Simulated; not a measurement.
# C₃H₁₁NSn: a spread of methods and bases

Aim: run C₃H₁₁NSn under a spread of inputs, and see what each costs and gives.

Method: the settings change from run to run; program: unnamed code, Gaussian basis.

**1. The geometry**

The structure was relaxed beforehand with PBE0-D4 in a triple-zeta def2 set. Sn takes a core potential in def2 sets; no spin-orbit term is included.

SMILES `CC(C)[NH][SnH3]`, 16 atoms, charge 0, spin multiplicity 1.

Atoms are counted from 1 here; the program's logs count them from 0.

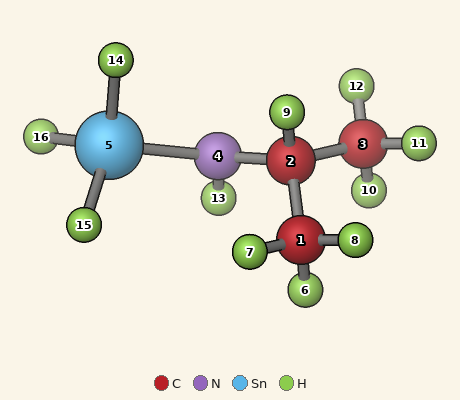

The geometry (carbon red, nitrogen purple, tin blue, hydrogen green); atoms are numbered from 1 in the order of the file.

**2. RPA/def2-TZVPD**

Set apart from the defaults: charge +1, multiplicity 2, restricted open-shell orbitals.

The input, in.yaml:

```yaml
crystal:
  periodic: [false, false, false]
  atoms:
    - {symbol: C, position_ang: [0.415055, 0.468665, -1.437688]}
    - {symbol: C, position_ang: [0.488093, -0.368993, -0.165559]}
    - {symbol: C, position_ang: [1.932142, -0.569329, 0.268357]}
    - {symbol: N, position_ang: [-0.278437, 0.174934, 0.947155]}
    - {symbol: Sn, position_ang: [-2.303313, 0.109934, 0.923426]}
    - {symbol: H, position_ang: [0.835023, 1.464080, -1.260019]}
    - {symbol: H, position_ang: [-0.618265, 0.597272, -1.770496]}
    - {symbol: H, position_ang: [0.977455, 0.008087, -2.254819]}
    - {symbol: H, position_ang: [0.065433, -1.358581, -0.386060]}
    - {symbol: H, position_ang: [2.392380, 0.394932, 0.509286]}
    - {symbol: H, position_ang: [2.525775, -1.031613, -0.524486]}
    - {symbol: H, position_ang: [1.980222, -1.198572, 1.158243]}
    - {symbol: H, position_ang: [0.088916, 1.077203, 1.226013]}
    - {symbol: H, position_ang: [-2.696592, -1.541570, 0.755356]}
    - {symbol: H, position_ang: [-3.018793, 0.996089, -0.363151]}
    - {symbol: H, position_ang: [-2.807995, 0.754866, 2.418643]}
basis:
  gaussian: {orbitals: def2-TZVPD}
total_charge: 1
magnetization: {spin_polarized: false, initial_magnetization: 1}
hamiltonian: {xc: {name: HF}}
correlation: {method: rpa}
```

Started as:

```console
dft run in.yaml --threads 4 --pin off --events-out ev --progress --plain --max-ram 11315MiB
```

The program printed:

```text
Functional definition: HF
  name "HF"
  cite "Fock, Z. Phys. 61, 126 (1930) doi:10.1007/BF01340294"
  parent pbe
  exchange = exact_x
  correlation = 0
2295 factors; integrals over basis functions are off by at most 1.0e-3 eV
mean field evaluation 1: about -10532.5887 eV, gradient 6.3e1 eV
mean field evaluation 2: about -10532.6457 eV, gradient 6.3e1 eV
mean field evaluation 4: about -10545.2462 eV, gradient 9.2e0 eV
mean field evaluation 8: about -10546.5248 eV, gradient 1.2e0 eV
mean field evaluation 16: about -10546.5359 eV, gradient 3.1e-6 eV
mean field evaluation 32: about -10545.1903 eV, gradient 9.2e0 eV
mean field -10546.53593903 eV, -387.5780470604 hartree, gradient 3.1e-6 eV, S^2 0.750000; 1 other end points of the search recorded, 0 dependent functions left out
mean field evaluation 64: about -10542.2893 eV, gradient 8.0e0 eV
8 core orbitals not correlated: weight in the atoms' cores, before any rotation towards them, 1.000 or more for the frozen orbitals, at most 0.000 for the correlated occupied ones
reference -10546.53593903 eV, -387.5780470604 hartree; 21, 20 occupied and 274, 275 virtual orbitals, 2295 factors
Total energy: -10579.16371515 eV, -388.7770957172 hartree
```

Run time: 42 s. Hardware: 4 threads of Arm Neoverse V1, shared host; peak memory 1.4 GiB.

**3. r2SCAN0/def2-TZVP**

Options: D3(BJ) with three-body dispersion.

Edit in.yaml of step 2 so:

```diff
@@ -20,6 +20,4 @@
 basis:
-  gaussian: {orbitals: def2-TZVPD}
-total_charge: 1
-magnetization: {spin_polarized: false, initial_magnetization: 1}
-hamiltonian: {xc: {name: HF}}
-correlation: {method: rpa}
+  gaussian: {orbitals: def2-TZVP}
+hamiltonian: {xc: {name: r2SCAN0}, dispersion: d3bjatm}
+output: {forces: true}
```

The command is unchanged.

The program printed:

```text
Functional definition: r2SCAN0
  name "r2SCAN0"
  cite "Bursch, Neugebauer, Ehlert & Grimme, J. Chem. Phys. 156, 134105 (2022) doi:10.1063/5.0086040"
  cite "Furness, Kaplan, Ning, Perdew & Sun, J. Phys. Chem. Lett. 11, 8208 (2020) doi:10.1021/acs.jpclett.0c02405"
  cite "Furness, Kaplan, Ning, Perdew & Sun, J. Phys. Chem. Lett. 11, 9248 (2020) doi:10.1021/acs.jpclett.0c03077"
  parent r2scan
  parameter a = 0.25
  parameter k0 = 0.174
  parameter k1 = 0.065
  parameter a1 = 4.9479
  exchange = (1 - a)*r2scan_x(k0 = k0, k1 = k1, a1 = a1) + a*exact_x
  correlation = r2scan_c
1640 factors; their error is unknown
mean field evaluation 1: about -10599.7087 eV, gradient 7.2e1 eV
mean field evaluation 2: about -10582.0827 eV, gradient 1.1e2 eV
mean field evaluation 4: about -10611.1540 eV, gradient 6.2e0 eV
mean field evaluation 8: about -10611.2431 eV, gradient 1.7e-1 eV
mean field evaluation 16: about -10611.2970 eV, gradient 5.4e-4 eV
mean field -10611.29698780 eV, -389.9579717063 hartree, gradient 4.5e-5 eV, S^2 0.000000; 0 other end points of the search recorded, 0 dependent functions left out
the calculation of the forces begins
reference -10611.29700223 eV, -389.9579722365 hartree; 29, 29 occupied and 211, 211 virtual orbitals, 1640 factors
Total energy: -10611.41850848 eV, -389.9624375087 hartree
Atom 0 at     0.415055     0.468665    -1.437688 Å, force     0.000295     0.052790    -0.062624 eV/Å
Atom 1 at     0.488093    -0.368993    -0.165559 Å, force    -0.009937    -0.083615    -0.024332 eV/Å
Atom 2 at     1.932142    -0.569329     0.268357 Å, force     0.082984    -0.006214     0.022268 eV/Å
Atom 3 at    -0.278437     0.174934     0.947155 Å, force    -0.054590     0.127230    -0.006524 eV/Å
Atom 4 at    -2.303313     0.109934     0.923426 Å, force     0.025884    -0.010249     0.002597 eV/Å
Atom 5 at     0.835023     1.464080    -1.260019 Å, force    -0.055139    -0.135869    -0.013632 eV/Å
Atom 6 at    -0.618265     0.597272    -1.770496 Å, force     0.140424    -0.020945     0.051414 eV/Å
Atom 7 at     0.977455     0.008087    -2.254819 Å, force    -0.075717     0.059279     0.120703 eV/Å
Atom 8 at     0.065433    -1.358581    -0.386060 Å, force     0.047780     0.130094     0.033368 eV/Å
Atom 9 at     2.392380     0.394932     0.509286 Å, force    -0.074214    -0.126084    -0.034580 eV/Å
Atom 10 at     2.525775    -1.031613    -0.524486 Å, force    -0.089516     0.066007     0.105543 eV/Å
Atom 11 at     1.980222    -1.198572     1.158243 Å, force    -0.013000     0.091343    -0.127456 eV/Å
Atom 12 at     0.088916     1.077203     1.226013 Å, force    -0.049485    -0.154959    -0.061984 eV/Å
Atom 13 at    -2.696592    -1.541570     0.755356 Å, force     0.030867     0.113836     0.011672 eV/Å
Atom 14 at    -3.018793     0.996089    -0.363151 Å, force     0.054347    -0.057580     0.087286 eV/Å
Atom 15 at    -2.807995     0.754866     2.418643 Å, force     0.039018    -0.045063    -0.103719 eV/Å
Dipole moment:     0.042942     0.099554    -0.103569 e Å
```

Run time: 9.5 s. Hardware: 4 threads of Arm Neoverse V1, shared host; peak memory 0.8 GiB.

Largest force 0.174 eV/Å, dipole 0.72 D.

**4. CAM-B3LYP/def2-mTZVPP**

Set apart from the defaults: atoms shaken by 0.15 Å.

The input, in.yaml:

```yaml
crystal:
  periodic: [false, false, false]
  atoms:
    - {symbol: C, position_ang: [0.453298, 0.203225, -1.528952]}
    - {symbol: C, position_ang: [0.706968, -0.258860, -0.065632]}
    - {symbol: C, position_ang: [2.030395, -0.685272, 0.379538]}
    - {symbol: N, position_ang: [-0.034550, 0.231951, 0.953086]}
    - {symbol: Sn, position_ang: [-2.337633, 0.298747, 0.889906]}
    - {symbol: H, position_ang: [0.898216, 1.353803, -1.136102]}
    - {symbol: H, position_ang: [-0.561292, 0.593999, -1.810617]}
    - {symbol: H, position_ang: [0.964291, 0.143624, -2.201226]}
    - {symbol: H, position_ang: [0.337559, -1.241315, -0.278176]}
    - {symbol: H, position_ang: [2.179057, 0.579480, 0.377648]}
    - {symbol: H, position_ang: [2.652456, -1.000955, -0.752598]}
    - {symbol: H, position_ang: [2.061117, -1.056166, 0.911354]}
    - {symbol: H, position_ang: [0.051541, 0.669899, 1.493753]}
    - {symbol: H, position_ang: [-2.770031, -1.392907, 0.553590]}
    - {symbol: H, position_ang: [-3.113206, 1.104885, -0.310758]}
    - {symbol: H, position_ang: [-2.739097, 0.947359, 2.338512]}
basis:
  gaussian: {orbitals: def2-mTZVPP}
hamiltonian: {xc: {name: CAM-B3LYP}}
output: {forces: true}
```

Same command.

The program printed (excerpt; [...] marks lines left out):

```text
Functional definition: CAM-B3LYP
  name "CAM-B3LYP"
  cite "Yanai, Tew & Handy, Chem. Phys. Lett. 393, 51 (2004) doi:10.1016/j.cplett.2004.06.011"
  cite "Iikura, Tsuneda, Yanai & Hirao, J. Chem. Phys. 115, 3540 (2001) doi:10.1063/1.1383587"
  cite "Becke, Phys. Rev. A 38, 3098 (1988) doi:10.1103/PhysRevA.38.3098"
  cite "Lee, Yang & Parr, Phys. Rev. B 37, 785 (1988) doi:10.1103/PhysRevB.37.785"
  cite "Vosko, Wilk & Nusair, Can. J. Phys. 58, 1200 (1980) doi:10.1139/p80-159"
[...]
  # Exact exchange under (alpha + beta erf(omega r))/r, Becke's under what is left of 1/r.
[...]
1690 factors; integrals over basis functions are off by at most 1.2e-3 eV
488 factors; integrals over basis functions are off by at most 1.0e-5 eV
[...]
mean field -10589.39894498 eV, -389.1532334757 hartree, gradient 1.3e-5 eV, S^2 0.000000; 0 other end points of the search recorded, 0 dependent functions left out
[...]
Atom 6 at    -0.561292     0.593999    -1.810617 Å, force     0.597615    -1.241421     0.608839 eV/Å
Atom 7 at     0.964291     0.143624    -2.201226 Å, force    10.649238    -2.942954   -13.628921 eV/Å
Atom 8 at     0.337559    -1.241315    -0.278176 Å, force    -1.401120    -1.607000     0.571467 eV/Å
Atom 9 at     2.179057     0.579480     0.377648 Å, force     2.299517    -3.166844     1.433034 eV/Å
Atom 10 at     2.652456    -1.000955    -0.752598 Å, force    -1.597419     0.497313     4.151403 eV/Å
Atom 11 at     2.061117    -1.056166     0.911354 Å, force     3.566185   -36.996044    53.439560 eV/Å
Atom 12 at     0.051541     0.669899     1.493753 Å, force     7.127035    26.272708    31.570102 eV/Å
Atom 13 at    -2.770031    -1.392907     0.553590 Å, force     0.226326     0.850913     0.437957 eV/Å
Atom 14 at    -3.113206     1.104885    -0.310758 Å, force    -0.168337     0.726655    -0.809166 eV/Å
Atom 15 at    -2.739097     0.947359     2.338512 Å, force    -0.173372     0.244205     0.932672 eV/Å
Dipole moment:    -0.307894     0.118989     0.029439 e Å
```

Wall time 4.8 s (4 threads of Arm Neoverse V1, shared host).

Largest force 72.709 eV/Å, dipole 1.59 D.

**5. CAM-B3LYP/def2-TZVP**

The input, in.yaml:

```yaml
crystal:
  periodic: [false, false, false]
  atoms:
    - {symbol: C, position_ang: [0.415055, 0.468665, -1.437688]}
    - {symbol: C, position_ang: [0.488093, -0.368993, -0.165559]}
    - {symbol: C, position_ang: [1.932142, -0.569329, 0.268357]}
    - {symbol: N, position_ang: [-0.278437, 0.174934, 0.947155]}
    - {symbol: Sn, position_ang: [-2.303313, 0.109934, 0.923426]}
    - {symbol: H, position_ang: [0.835023, 1.464080, -1.260019]}
    - {symbol: H, position_ang: [-0.618265, 0.597272, -1.770496]}
    - {symbol: H, position_ang: [0.977455, 0.008087, -2.254819]}
    - {symbol: H, position_ang: [0.065433, -1.358581, -0.386060]}
    - {symbol: H, position_ang: [2.392380, 0.394932, 0.509286]}
    - {symbol: H, position_ang: [2.525775, -1.031613, -0.524486]}
    - {symbol: H, position_ang: [1.980222, -1.198572, 1.158243]}
    - {symbol: H, position_ang: [0.088916, 1.077203, 1.226013]}
    - {symbol: H, position_ang: [-2.696592, -1.541570, 0.755356]}
    - {symbol: H, position_ang: [-3.018793, 0.996089, -0.363151]}
    - {symbol: H, position_ang: [-2.807995, 0.754866, 2.418643]}
basis:
  gaussian: {orbitals: def2-TZVP}
hamiltonian: {xc: {name: CAM-B3LYP}}
```

Launched as before.

The program printed (excerpt; [...] marks lines left out):

```text
Functional definition: CAM-B3LYP
  name "CAM-B3LYP"
  cite "Yanai, Tew & Handy, Chem. Phys. Lett. 393, 51 (2004) doi:10.1016/j.cplett.2004.06.011"
  cite "Iikura, Tsuneda, Yanai & Hirao, J. Chem. Phys. 115, 3540 (2001) doi:10.1063/1.1383587"
  cite "Becke, Phys. Rev. A 38, 3098 (1988) doi:10.1103/PhysRevA.38.3098"
  cite "Lee, Yang & Parr, Phys. Rev. B 37, 785 (1988) doi:10.1103/PhysRevB.37.785"
  cite "Vosko, Wilk & Nusair, Can. J. Phys. 58, 1200 (1980) doi:10.1139/p80-159"
[...]
  # Exact exchange under (alpha + beta erf(omega r))/r, Becke's under what is left of 1/r.
[...]
1611 factors; their error is unknown
474 factors; integrals over basis functions are off by at most 1.2e-5 eV
[...]
mean field -10610.19896655 eV, -389.9176201695 hartree, gradient 2.6e-5 eV, S^2 0.000000; 0 other end points of the search recorded, 0 dependent functions left out
reference -10610.19913809 eV, -389.9176264737 hartree; 29, 29 occupied and 211, 211 virtual orbitals, 1611 factors
Total energy: -10610.19913809 eV, -389.9176264737 hartree
```

Run time: 4.7 s. Hardware: 4 threads of Arm Neoverse V1, shared host.

**6. RPBE/ANO-RCC-VTZP**

Edit in.yaml of step 5 so:

```diff
@@ -20,3 +20,4 @@
 basis:
-  gaussian: {orbitals: def2-TZVP}
-hamiltonian: {xc: {name: CAM-B3LYP}}
+  gaussian: {orbitals: ANO-RCC-VTZP}
+hamiltonian: {xc: {name: RPBE}}
+output: {forces: true}
```

Launched as before.

The program printed (excerpt; [...] marks lines left out):

```text
Functional definition: RPBE
  name "RPBE"
  cite "Hammer, Hansen & Nørskov, Phys. Rev. B 59, 7413 (1999) doi:10.1103/PhysRevB.59.7413"
  cite "Perdew, Burke & Ernzerhof, Phys. Rev. Lett. 77, 3865 (1996) doi:10.1103/PhysRevLett.77.3865"
[...]
2165 factors; their error is unknown
[...]
mean field -172853.96442875 eV, -6352.2660281312 hartree, gradient 3.4e-5 eV, S^2 0.000000; 0 other end points of the search recorded, 0 dependent functions left out
[...]
reference -172853.96453562 eV, -6352.2660320589 hartree; 43, 43 occupied and 299, 299 virtual orbitals, 2165 factors
Total energy: -172853.96453562 eV, -6352.2660320589 hartree
Relativity: scalar
Atom 0 at     0.415055     0.468665    -1.437688 Å, force    -0.023082     0.134452    -0.282322 eV/Å
Atom 1 at     0.488093    -0.368993    -0.165559 Å, force     0.003628    -0.186944    -0.162361 eV/Å
[...]
Atom 6 at    -0.618265     0.597272    -1.770496 Å, force    -0.194500     0.037202    -0.101704 eV/Å
Atom 7 at     0.977455     0.008087    -2.254819 Å, force     0.119297    -0.087447    -0.211920 eV/Å
Atom 8 at     0.065433    -1.358581    -0.386060 Å, force    -0.088949    -0.216737    -0.046010 eV/Å
Atom 9 at     2.392380     0.394932     0.509286 Å, force     0.131167     0.192810     0.060263 eV/Å
Atom 10 at     2.525775    -1.031613    -0.524486 Å, force     0.151174    -0.107332    -0.158792 eV/Å
Atom 11 at     1.980222    -1.198572     1.158243 Å, force     0.043820    -0.144455     0.196160 eV/Å
Atom 12 at     0.088916     1.077203     1.226013 Å, force     0.106070     0.333751     0.115493 eV/Å
Atom 13 at    -2.696592    -1.541570     0.755356 Å, force    -0.065472    -0.259605    -0.024392 eV/Å
Atom 14 at    -3.018793     0.996089    -0.363151 Å, force    -0.152167     0.142832    -0.208266 eV/Å
Atom 15 at    -2.807995     0.754866     2.418643 Å, force    -0.080400     0.101045     0.239102 eV/Å
Dipole moment:     0.065630     0.081689    -0.096889 e Å
```

Wall time 18 s (4 threads of Arm Neoverse V1, shared host); peak memory 0.97 GiB.

Largest force 0.486 eV/Å, dipole 0.69 D.

[end of part 1 of 2]
